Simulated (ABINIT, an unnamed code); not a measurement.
# Converging GW for NaTaO3 (P4/mbm) in ABINIT

What does each rung of G0W0 on NaTaO3 (P4/mbm) cost, and what does it buy?

Program: ABINIT 10.8.3. Level of theory: LDA and many-body steps on it, plane waves. Results are calculated unless marked as measured.

## Step 1: Set-up

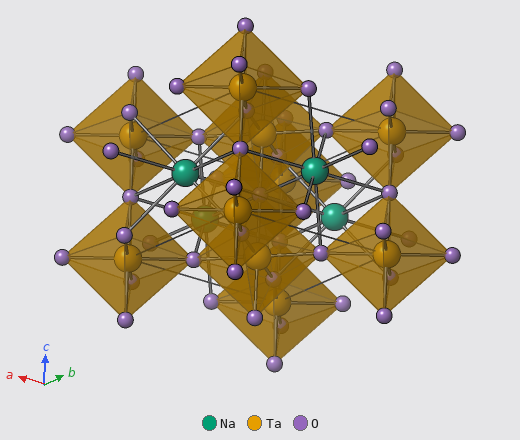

The starting structure, seen from a free direction (sodium teal, tantalum orange, oxygen purple). Some periodic images of atoms are drawn too.

The cell and positions come from the Crystallography Open Database and are kept as given unless a step says otherwise. Spin-orbit coupling is left out unless a step names it.

## Step 2: Empty states on the mesh, 2×2×4 mesh, 441 bands

This step: ABINIT 10.8.3; DFT, LDA, plane waves, norm-conserving pseudopotentials.

The sums over transitions need many empty states on a uniform mesh; this step solves for them.

run.abi reads:

```
acell 3*1.0 Angstrom
rprim 
  5.550300000000 0.000000000000 0.000000000000
  0.000000000000 5.550300000000 0.000000000000
  0.000000000000 0.000000000000 3.933500000000
ntypat 3
znucl 11 73 8
natom 10
typat 1 1 2 2 3 3 3 3 3 3
xred 
  0.000000000000 0.500000000000 0.500000000000
  0.500000000000 0.000000000000 0.500000000000
  0.000000000000 0.000000000000 0.000000000000
  0.500000000000 0.500000000000 0.000000000000
  0.000000000000 0.000000000000 0.500000000000
  0.500000000000 0.500000000000 0.500000000000
  0.274100000000 0.774100000000 0.000000000000
  0.225900000000 0.274100000000 0.000000000000
  0.725900000000 0.225900000000 0.000000000000
  0.774100000000 0.725900000000 0.000000000000
pp_dirpath "pseudos"
pseudos "Na.upf, Ta.upf, O.upf"
ecut 38
ngkpt 2 2 4
nshiftk 1
shiftk 0 0 0
kptopt 1
chksymbreak 0
iscf -2
irdden 1
istwfk *1
nband 441
nbdbuf 40
tolwfr 1e-09
nstep 60
prtvol 0
indata_prefix "in"
outdata_prefix "out"
tmpdata_prefix "tmp"
```

Command:

```sh
$ OMP_NUM_THREADS=1 mpirun -n 4 abinit run.abi > log
```

Numbers of over 12 decimals in the logs are rounded to 6 here.

Output:

```text
.Version 10.8.3 of ABINIT. v10.8.2 released Aug 2026.

 Symmetries : space group P4/m b m (#127); Bravais tP (primitive tetrag.)
[... echo of the input left out ...]
== DATASET  1 ==================================================================
-   mpi_nproc: 4, omp_nthreads: 1 (-1 if OMP is not activated)

--- !DatasetInfo
iteration_state: {dtset: 1, }
dimensions: {natom: 10, nkpt: 9, mband: 441, nsppol: 1, nspinor: 1, nspden: 1, mpw: 9180, }
cutoff_energies: {ecut:  38.0, pawecutdg:  -1.0, }
[...]
4.45218    4.45856    4.45858    4.46525    4.47468    4.48692    4.48715    4.49555
   4.49984    4.50172    4.50274    4.50346    4.52664    4.52814    4.55091    4.55433
   4.55597
 prteigrs : prtvol=0 or 1, do not print more k-points.

== END DATASET(S) ==============================================================
================================================================================

 -outvars: echo values of variables after computation  --------
            nband         441
             nkpt           9
          spgroup         127
 [... the other variables as echoed above ...]

 Calculation completed.
```

Run time: 17 min. Hardware: 4 MPI ranks of Arm Neoverse V1, shared host; peak memory 0.91 GiB.

This step gave:

- gap: 2.260 eV
- k of the valence top: 0, 0, 0.5
- k of the conduction bottom: 0, 0, 0
- least direct gap: 2.415 eV
- k points computed: 9
- lowest point of the top converged band, above the valence top: 110.8197 eV

On this mesh the gap is 2.260 eV.

The density comes from a self-consistent run that is not shown.

## Step 3: Screening, 2×2×4 mesh, 85 bands, screening to 76.2 eV

The RPA dielectric matrix is built and inverted for each q.

This step: RPA screening on LDA, plane waves, norm-conserving pseudopotentials.

run.abi, as its differences from that of step 2:

```diff
@@ -28,10 +28,11 @@
 chksymbreak 0
-iscf -2
-irdden 1
 istwfk *1
-nband 441
-nbdbuf 40
-tolwfr 1e-09
-nstep 60
-prtvol 0
+occopt 1
+irdwfk 1
+optdriver 3
+nband 85
+ecuteps 2.8
+inclvkb 2
+awtr 1
+symchi 1
 indata_prefix "in"
```

Output:

```text
.Version 10.8.3 of ABINIT. v10.8.2 released Aug 2026.

 Symmetries : space group P4/m b m (#127); Bravais tP (primitive tetrag.)
[... echo of the input left out ...]
== DATASET  1 ==================================================================
-   mpi_nproc: 4, omp_nthreads: 1 (-1 if OMP is not activated)

--- !DatasetInfo
iteration_state: {dtset: 1, }
dimensions: {natom: 10, nkpt: 9, mband: 85, nsppol: 1, nspinor: 1, nspden: 1, mpw: 9180, }
cutoff_energies: {ecut:  38.0, pawecutdg:  -1.0, }
electrons: {nelect:   8.00000000E+01, charge:   0.00000000E+00, occopt:   1.00000000E+00, tsmear:   1.00000000E-02, }

 SCREENING: Calculation of the susceptibility and dielectric matrices

 Based on a program developped by R.W. Godby, V. Olevano, G. Onida, and L. Reining.
 Incorporated in ABINIT by V. Olevano, G.-M. Rignanese, and M. Torrent.
.Using double precision arithmetic ; gwpc =  8

[... cell and pseudopotentials left out ...]
--------------------------------------------------------------------------------

 ==== K-mesh for the wavefunctions ====
 Number of points in the irreducible wedge :     9
[... list of points left out ...]
 Together with 16 symmetry operations and time-reversal symmetry
 yields    16 points in the full Brillouin Zone.

 ==== Q-mesh for the screening function ====
 Number of points in the irreducible wedge :     9
[... list of points left out ...]
 Together with 16 symmetry operations and time-reversal symmetry
 yields    16 points in the full Brillouin Zone.

 setmesh: FFT mesh size selected  =    40x   40x   27
          total number of points  =        43200

 vcoul_init : cutoff-mode = AUXILIARY_FUNCTION
 q-points for optical limit:   1
     1)      0.000010    0.000020    0.000030

- screening: taking advantage of time-reversal symmetry
- Maximum band index for partially occupied states nbvw = 40
- Remaining bands to be divided among processors   nbcw = 45
- Number of bands treated by each node ~11

 Number of electrons calculated from density =   80.0000; Expected =   80.0000
 average of density, n =  0.097832
 r_s =    1.3463
 omega_plasma =   30.1715 [eV]

 calculating chi0 at frequencies [eV] :
  1    0.000000E+00    0.000000E+00
  2    0.000000E+00    3.017146E+01

--------------------------------------------------------------------------------
  q-point number  1        q = ( 0.000000, 0.000000, 0.000000) [r.l.u.]
--------------------------------------------------------------------------------
[... chi0 elements left out ...]
 For q-point:  0.000010 0.000020 0.000030
  dielectric constant =   5.6528
  dielectric constant without local fields =   5.8506

  Average fulfillment of the sum rule on Im[epsilon] for q-point    1 :     30.89  [%]
[... wings left out ...]
  q-point number  2        q = ( 0.500000, 0.000000, 0.000000) [r.l.u.]
--------------------------------------------------------------------------------
[... chi0 elements left out ...]
  Average fulfillment of the sum rule on Im[epsilon] for q-point    2 :     40.85  [%]

 [... 7 further q-points ...]
```

It took 82 s on 4 MPI ranks; peak memory 2.5 GiB.

This step gave:

```yaml
eps_infinity_with_local_fields_on_this_mesh_along_the_program_s_q_direction: 5.653
the_same_without_local_fields: 5.851
plasma_frequency: 30.17 eV
plane_waves_in_the_screening_matrix: 177
```

Local fields lower ε∞ by 3 %. On a Γ-centred mesh this coarse the value itself is usually too large, while a short band sum pulls it down.

## Step 4: 85 bands, 76.2 eV

The self-energy is evaluated for the states that the input lists, and the levels follow from it, in one-shot runs by the linearised quasiparticle equation.

This step: G0W0 on LDA, plane waves, norm-conserving pseudopotentials.

run.abi, as its differences from that of step 3:

```diff
@@ -31,8 +31,17 @@
 irdwfk 1
-optdriver 3
+optdriver 4
 nband 85
+gwcalctyp 0
+ecutsigx 38
+symsigma 1
+nkptgw 2
+kptgw 
+  0.0000000000 0.0000000000 0.5000000000
+  0.0000000000 0.0000000000 0.0000000000
+bdgw 
+  39 43
+  38 42
 ecuteps 2.8
-inclvkb 2
-awtr 1
-symchi 1
+irdscr 1
+ppmodel 1
 indata_prefix "in"
```

Output:

```text
.Version 10.8.3 of ABINIT. v10.8.2 released Aug 2026.

 Symmetries : space group P4/m b m (#127); Bravais tP (primitive tetrag.)
[... echo of the input left out ...]
== DATASET  1 ==================================================================
-   mpi_nproc: 4, omp_nthreads: 1 (-1 if OMP is not activated)

--- !DatasetInfo
iteration_state: {dtset: 1, }
dimensions: {natom: 10, nkpt: 9, mband: 85, nsppol: 1, nspinor: 1, nspden: 1, mpw: 9180, }
cutoff_energies: {ecut:  38.0, pawecutdg:  -1.0, }
electrons: {nelect:   8.00000000E+01, charge:   0.00000000E+00, occopt:   1.00000000E+00, tsmear:   1.00000000E-02, }

 SIGMA: Calculation of the GW corrections

 Based on a program developped by R.W. Godby, V. Olevano, G. Onida, and L. Reining.
 Incorporated in ABINIT by V. Olevano, G.-M. Rignanese, and M. Torrent.
.Using double precision arithmetic ; gwpc =  8

[... cell and pseudopotentials left out ...]
--------------------------------------------------------------------------------

 ==== K-mesh for the wavefunctions ====
 Number of points in the irreducible wedge :     9
[... list of points left out ...]
 Together with 16 symmetry operations and time-reversal symmetry
 yields    16 points in the full Brillouin Zone.

 ==== Q-mesh for screening function ====
 Number of points in the irreducible wedge :     9
[... list of points left out ...]
 Together with 16 symmetry operations and time-reversal symmetry
 yields    16 points in the full Brillouin Zone.

 vcoul_init : cutoff-mode = AUXILIARY_FUNCTION
 q-points for optical limit:   1
     1)      0.000010    0.000020    0.000030
 setmesh: FFT mesh size selected  =    60x   60x   45
          total number of points  =       162000

 Number of electrons calculated from density =   80.0000; Expected =   80.0000
 average of density, n =  0.097832
 r_s =    1.3463
 omega_plasma =   30.1715 [eV]

 === KS Band Gaps ===
  >>>> For spin  1
   Minimum direct gap =   2.4150 [eV], located at k-point      :   0.0000  0.0000  0.0000
   Fundamental gap    =   2.2606 [eV], Top of valence bands at :   0.0000  0.0000  0.5000
                                       Bottom of conduction at :   0.0000  0.0000  0.0000
 SIGMA fundamental parameters:
 PLASMON POLE MODEL  1
 number of plane-waves for SigmaX                 9125
 number of plane-waves for SigmaC and W            177
 number of plane-waves for wavefunctions          9125
 number of bands                                    85
 number of independent spin polarizations            1
 number of spinorial components                      1
 number of k-points in IBZ                           9
 number of q-points in IBZ                           9
 number of symmetry operations                      16
 number of k-points in BZ                           16
 number of q-points in BZ                           16
 number of frequencies for dSigma/dE                 9
 frequency step for dSigma/dE [eV]                0.25
 number of omega for Sigma on real axis              0
 max omega for Sigma on real axis  [eV]           0.00
 zcut for avoiding poles [eV]                     0.10

 EPSILON^-1 parameters (SCR file):
 dimension of the eps^-1 matrix on file            177
 dimension of the eps^-1 matrix used               177
 number of plane-waves for wavefunctions          9125
 number of bands                                    85
 number of q-points in IBZ                           9
 number of frequencies                               2
 number of real frequencies                          1
 number of imag frequencies                          1

 matrix elements of self-energy operator (all in [eV])

 Perturbative Calculation

--- !SelfEnergy_ee
iteration_state: {dtset: 1, }
kpoint     : [   0.000,    0.000,    0.500, ]
spin       : 1
KS_gap     :    2.430
QP_gap     :    4.584
Delta_QP_KS:    2.155
data: !SigmaeeData |
     Band     E0 <VxcDFT>   SigX SigC(E0)      Z dSigC/dE  Sig(E)    E-E0       E
       39   4.009 -20.000 -25.023   5.146   0.774  -0.293 -19.905   0.095   4.104
       40   4.009 -20.000 -25.023   5.146   0.774  -0.293 -19.905   0.095   4.104
       41   6.439 -15.297  -9.155  -3.426   0.828  -0.208 -13.048   2.249   8.688
       42   9.220 -18.018 -11.819  -3.282   0.801  -0.248 -15.681   2.338  11.558
       43   9.220 -18.018 -11.819  -3.282   0.801  -0.248 -15.681   2.338  11.558

--- !SelfEnergy_ee
iteration_state: {dtset: 1, }
kpoint     : [   0.000,    0.000,    0.000, ]
spin       : 1
KS_gap     :    2.415
QP_gap     :    4.544
Delta_QP_KS:    2.129
data: !SigmaeeData |
     Band     E0 <VxcDFT>   SigX SigC(E0)      Z dSigC/dE  Sig(E)    E-E0       E
       38   3.268 -20.305 -25.441   5.167   0.781  -0.281 -20.281   0.024   3.292
       39   3.268 -20.305 -25.441   5.167   0.781  -0.281 -20.281   0.024   3.292
       40   3.855 -19.762 -24.951   5.235   0.774  -0.292 -19.726   0.036   3.891
       41   6.270 -15.117  -9.309  -3.205   0.831  -0.203 -12.953   2.165   8.435
       42   6.270 -15.117  -9.309  -3.205   0.831  -0.203 -12.953   2.165   8.435

== END DATASET(S) ==============================================================
================================================================================

 -outvars: echo values of variables after computation  --------
           etotal      0.0000000000E+00
            nband          85
             nkpt           9
          spgroup         127
 [... the other variables as echoed above ...]

 Calculation completed.
```

Run time: 9.7 s. Hardware: 4 MPI ranks; peak memory 1.5 GiB.

This step gave:

```
G0W0 gap on the points computed              : 4.331 eV
starting gap on the mesh                     : 2.260 eV
k of the valence top                         : 0, 0, 0.5
k of the conduction bottom                   : 0, 0, 0
Z at the valence top                         : 0.774
Z at the conduction bottom                   : 0.831
least direct G0W0 gap on the computed points : 4.544 eV
```

The gap on the mesh goes from 2.26 eV to 4.33 eV, a correction of +2.07 eV.

## Step 5: Screening, 2×2×4 mesh, 187 bands, screening to 141.5 eV

This step: RPA screening on LDA, plane waves, norm-conserving pseudopotentials.

run.abi, as its differences from that of step 4:

```diff
@@ -31,17 +31,8 @@
 irdwfk 1
-optdriver 4
-nband 85
-gwcalctyp 0
-ecutsigx 38
-symsigma 1
-nkptgw 2
-kptgw 
-  0.0000000000 0.0000000000 0.5000000000
-  0.0000000000 0.0000000000 0.0000000000
-bdgw 
-  39 43
-  38 42
-ecuteps 2.8
-irdscr 1
-ppmodel 1
+optdriver 3
+nband 187
+ecuteps 5.2
+inclvkb 2
+awtr 1
+symchi 1
 indata_prefix "in"
```

Output:

```text
.Version 10.8.3 of ABINIT. v10.8.2 released Aug 2026.

 Symmetries : space group P4/m b m (#127); Bravais tP (primitive tetrag.)
[... echo of the input left out ...]
== DATASET  1 ==================================================================
-   mpi_nproc: 4, omp_nthreads: 1 (-1 if OMP is not activated)

--- !DatasetInfo
iteration_state: {dtset: 1, }
dimensions: {natom: 10, nkpt: 9, mband: 187, nsppol: 1, nspinor: 1, nspden: 1, mpw: 9180, }
cutoff_energies: {ecut:  38.0, pawecutdg:  -1.0, }
electrons: {nelect:   8.00000000E+01, charge:   0.00000000E+00, occopt:   1.00000000E+00, tsmear:   1.00000000E-02, }

 SCREENING: Calculation of the susceptibility and dielectric matrices

 Based on a program developped by R.W. Godby, V. Olevano, G. Onida, and L. Reining.
 Incorporated in ABINIT by V. Olevano, G.-M. Rignanese, and M. Torrent.
.Using double precision arithmetic ; gwpc =  8

[... cell and pseudopotentials left out ...]
--------------------------------------------------------------------------------

 ==== K-mesh for the wavefunctions ====
 Number of points in the irreducible wedge :     9
[... list of points left out ...]
 Together with 16 symmetry operations and time-reversal symmetry
 yields    16 points in the full Brillouin Zone.

 ==== Q-mesh for the screening function ====
 Number of points in the irreducible wedge :     9
[... list of points left out ...]
 Together with 16 symmetry operations and time-reversal symmetry
 yields    16 points in the full Brillouin Zone.

 setmesh: FFT mesh size selected  =    40x   40x   30
          total number of points  =        48000

 vcoul_init : cutoff-mode = AUXILIARY_FUNCTION
 q-points for optical limit:   1
     1)      0.000010    0.000020    0.000030

- screening: taking advantage of time-reversal symmetry
- Maximum band index for partially occupied states nbvw = 40
- Remaining bands to be divided among processors   nbcw = 147
- Number of bands treated by each node ~36

 Number of electrons calculated from density =   80.0000; Expected =   80.0000
 average of density, n =  0.097832
 r_s =    1.3463
 omega_plasma =   30.1715 [eV]

 calculating chi0 at frequencies [eV] :
  1    0.000000E+00    0.000000E+00
  2    0.000000E+00    3.017146E+01

--------------------------------------------------------------------------------
  q-point number  1        q = ( 0.000000, 0.000000, 0.000000) [r.l.u.]
--------------------------------------------------------------------------------
[... chi0 elements left out ...]
 For q-point:  0.000010 0.000020 0.000030
  dielectric constant =   5.6479
  dielectric constant without local fields =   5.9486

  Average fulfillment of the sum rule on Im[epsilon] for q-point    1 :     58.16  [%]
[... wings left out ...]
  q-point number  2        q = ( 0.500000, 0.000000, 0.000000) [r.l.u.]
--------------------------------------------------------------------------------
[... chi0 elements left out ...]
  Average fulfillment of the sum rule on Im[epsilon] for q-point    2 :     65.17  [%]

 [... 7 further q-points ...]
```

Elapsed: 5.1 min, on 4 MPI ranks; peak memory 3.4 GiB.

This step gave:

| Property | Result |
| --- | --- |
| ε∞ with local fields, on this mesh, along the program's q direction | 5.648 |
| the same without local fields | 5.949 |
| plasma frequency | 30.17 eV |
| plane waves in the screening matrix | 479 |

(Continued in part 2 of 2.)

[Paths, hosts, dates, memory and timing lines, banners, echoed tables and standing remarks are left out of the program output.]

[Logs are printed without paths, hosts, clocks, repeated set-up lines and the standing remarks that a program may print on its own settings, such as how far it seeks lower states.]

[Runs of the session that timed out or met a known fault of the program may be left out.]

[Hosts, paths, dates, database ids (printed as entryN), source tags and the programs' standing remarks are cut or masked in the printed files.]

[G0W0 gaps are taken among the corrected bands and points alone; a level outside them can change the order at an edge.]

[Where the unnamed code stands beside ABINIT at settings called matched, ABINIT's density can come from a denser mesh and the files from another edition; pairs whose starting gaps differed by over 0.03 eV were left out, so agreement reads better than it is.]
